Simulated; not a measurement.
Single-point calculation, with input and output: In7As6H20

- system: In7As6H20 (In7As6 zinc blende off sphere), multiplicity 2
- method: UKS PBE0-D4/def2-SVP

The geometry comes from this level: PBE-D4/def2-SVP.

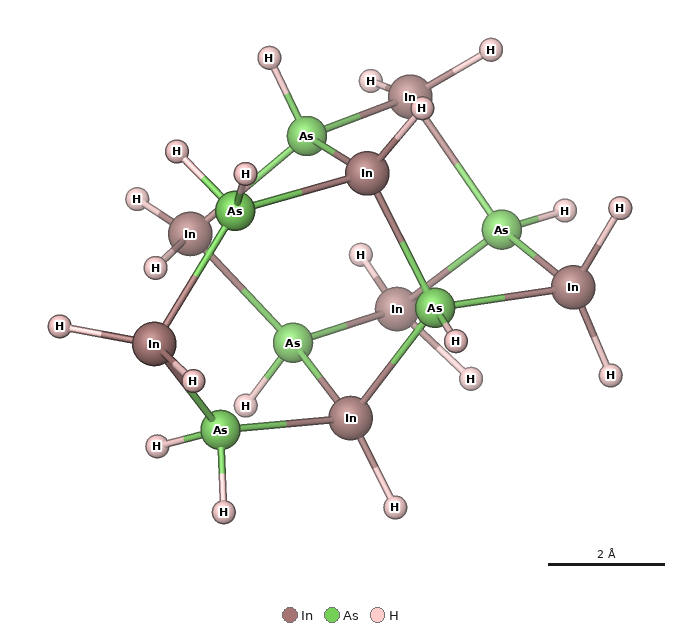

**Figure 1.** The structure as given in the input (ball-and-stick view, seen at a tilt). Sticks mark near contacts. Bond lengths as drawn: As–H 1.53 Å, As–In 2.65 to 2.81 Å and H–In 1.73 to 1.77 Å.

### Summary

| quantity | value |
| --- | --- |
| outcome | converged |
| total energy | −401506.4951 eV |
| mean-field energy | −401504.6173 eV |
| dispersion energy | −1.8778 eV |
| ⟨S²⟩ | 0.757 |
| SCF solution under orbital rotations | stable |
| HOMO (either spin) | −6.96 eV |
| LUMO (either spin) | −4.56 eV |
| hardware | 2 CPU threads and a GPU, shared host |
| wall time | 6.5 s (CPU time 7.7 s) |
| peak memory | 1.2 GiB |

### Input
```yaml
crystal:
  periodic: [false, false, false]
  atoms:
    - {symbol: In, position_ang: [1.077998, -3.883742, 0.504578]}
    - {symbol: In, position_ang: [-3.085114, 3.081457, -2.321067]}
    - {symbol: In, position_ang: [0.579707, -0.562189, -2.730897]}
    - {symbol: In, position_ang: [-2.291453, -0.959775, 0.602176]}
    - {symbol: In, position_ang: [0.487128, -0.483188, 4.073285]}
    - {symbol: In, position_ang: [0.945696, 2.285094, 0.619998]}
    - {symbol: In, position_ang: [3.890962, -1.083318, 0.495389]}
    - {symbol: As, position_ang: [-3.467052, 0.560699, -1.330142]}
    - {symbol: As, position_ang: [-0.495464, -2.232792, -0.879207]}
    - {symbol: As, position_ang: [2.030124, -2.015800, 2.369285]}
    - {symbol: As, position_ang: [-0.567019, 3.460109, -1.319743]}
    - {symbol: As, position_ang: [2.239291, 0.508156, -0.867852]}
    - {symbol: As, position_ang: [-0.733050, 0.715828, 1.976734]}
    - {symbol: H, position_ang: [2.315976, -4.636406, -0.443233]}
    - {symbol: H, position_ang: [0.244334, -4.561712, 1.901275]}
    - {symbol: H, position_ang: [-4.102483, 4.089953, -1.337853]}
    - {symbol: H, position_ang: [-2.927690, 2.935141, -4.039246]}
    - {symbol: H, position_ang: [1.471124, -1.451968, -3.924430]}
    - {symbol: H, position_ang: [-0.650841, 0.660694, -2.993383]}
    - {symbol: H, position_ang: [-3.488924, -1.814469, 1.531305]}
    - {symbol: H, position_ang: [-0.579247, -1.633970, 4.819687]}
    - {symbol: H, position_ang: [1.617222, 0.613743, 4.806341]}
    - {symbol: H, position_ang: [1.790853, 3.482841, 1.557530]}
    - {symbol: H, position_ang: [4.611446, -2.332774, -0.463714]}
    - {symbol: H, position_ang: [4.611890, -0.248690, 1.874144]}
    - {symbol: H, position_ang: [-3.532506, -0.381154, -2.530289]}
    - {symbol: H, position_ang: [-4.960356, 0.484519, -1.001915]}
    - {symbol: H, position_ang: [-1.363719, -3.228523, -1.654140]}
    - {symbol: H, position_ang: [2.919090, -2.919642, 3.231213]}
    - {symbol: H, position_ang: [0.374805, 3.510991, -2.520776]}
    - {symbol: H, position_ang: [-0.481108, 4.955381, -1.001895]}
    - {symbol: H, position_ang: [3.233643, 1.390261, -1.628177]}
    - {symbol: H, position_ang: [-1.715263, 1.695215, 2.625029]}
basis:
  gaussian: {orbitals: def2-SVP, fitting: {mean_field: def2-universal-jkfit}, initial_orbitals: start.molden}
magnetization: {spin_polarized: true, initial_magnetization: 1}
hamiltonian: {xc: pbe0, dispersion: d4}
scf: {omitted_lower_state_checks: [starts]}
output: {orbitals: {seedname: orbitals}}
```

Command:
```bash
dft run in.yaml --threads 2 --pin off --events-out ev --progress --plain --max-ram 22528MiB --backend cuda --devices 0, --max-vram 18GiB
```

### What the program printed
```
Functional definition: PBE0
  name "PBE0"
  cite "Adamo & Barone, J. Chem. Phys. 110, 6158 (1999) doi:10.1063/1.478522"
  cite "Perdew, Burke & Ernzerhof, Phys. Rev. Lett. 77, 3865 (1996) doi:10.1103/PhysRevLett.77.3865"
  parent pbe
  parameter a = 0.25
  parameter kappa = 0.804
  parameter beta = 0.06672455060314922
  exchange = (1 - a)*pbe_x(kappa = kappa, mu = beta*pi^2/3) + a*exact_x
  correlation = pbe_c(beta = beta)
these checks for a lower state are left out or cut short: starts
3482 factors; integrals over basis functions are off by at most 3.6e-1 eV
mean field evaluation 1: about -401504.0644 eV, gradient 1.0e1 eV
mean field evaluation 2: about -401504.6014 eV, gradient 5.2e-1 eV
mean field evaluation 4: about -401504.6172 eV, gradient 1.7e-2 eV
mean field -401504.61723385 eV, -14755.0225337400 hartree, gradient 2.0e-5 eV, S^2 0.756745; 0 other end points of the search recorded, 0 dependent functions left out
reference -401504.61732121 eV, -14755.0225369501 hartree; 183, 182 occupied and 291, 292 virtual orbitals, 3482 factors
Total energy: -401506.49510176 eV, -14755.0915441126 hartree
Checks for a lower state left out: starts
```

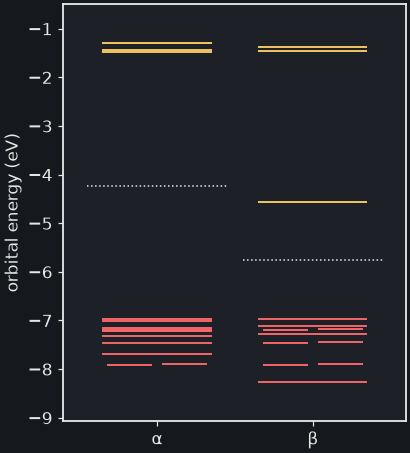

**Figure 2.** Orbital energies near the frontier for α and β spins; the dotted line parts filled from empty levels, and levels within 0.02 eV of each other stand side by side. α: highest filled −6.97 eV, lowest empty −1.48 eV, 5.49 eV apart; β: highest filled −6.96 eV, lowest empty −4.56 eV, 2.40 eV apart.

Hardware: one NVIDIA H100 GPU, with 2 threads of AMD EPYC 7R13. The machine and GPU were shared, and the program was a development build.
